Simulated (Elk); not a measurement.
# How CdF₂ absorbs light

CdF₂ (space group Fm3̄m, No. 225), a = 5.388 Å. The run used PBE in Elk, from independent transitions between the bands, on a mesh of 13 × 13 × 13 k-points, with Lorentzian lines of 0.30 eV full width, widened afterwards by a Gaussian of 0.47 eV to dampen the ripples of the k-mesh. The curve follows from the dielectric function.

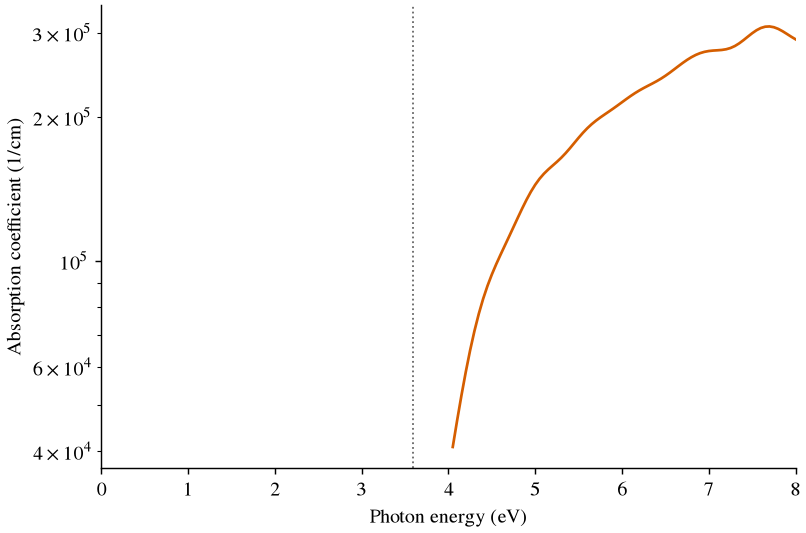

The dotted line marks the smallest vertical gap on the mesh, 3.60 eV. The absorption curve is drawn from 4.0 eV on, since nearer the gap the width of the lines shapes it. At 5.0 eV the coefficient is 140000 per cm, so the intensity falls to 1/e within 69.4 nm.

Small bumps, above all near the onset, can be left over from the k-mesh. Excitons are missing, so measured absorption is stronger near its onset. Local fields are left out too. The smallest gap of all, 3.09 eV on the mesh, is indirect; the weak absorption that sets in there needs phonons and is missing here. PBE as a rule gives too small gaps, so direct absorption probably starts at a higher energy in the real crystal.

Unless a measurement is named, the values are calculated.

Wall times in the study that this comes from, which may hold more runs than are used here (Elk, PBE, LAPW, CdF2, 3 atoms, k-mesh 13×13×13), all on 4 threads of Arm Neoverse V2, shared host:

| run | wall time |
| --- | --- |
| SCF | 12 s |
| independent-particle spectrum | 4.5 s |

Each time is that of one step. Some steps read the files of earlier runs, which need not all be listed here.
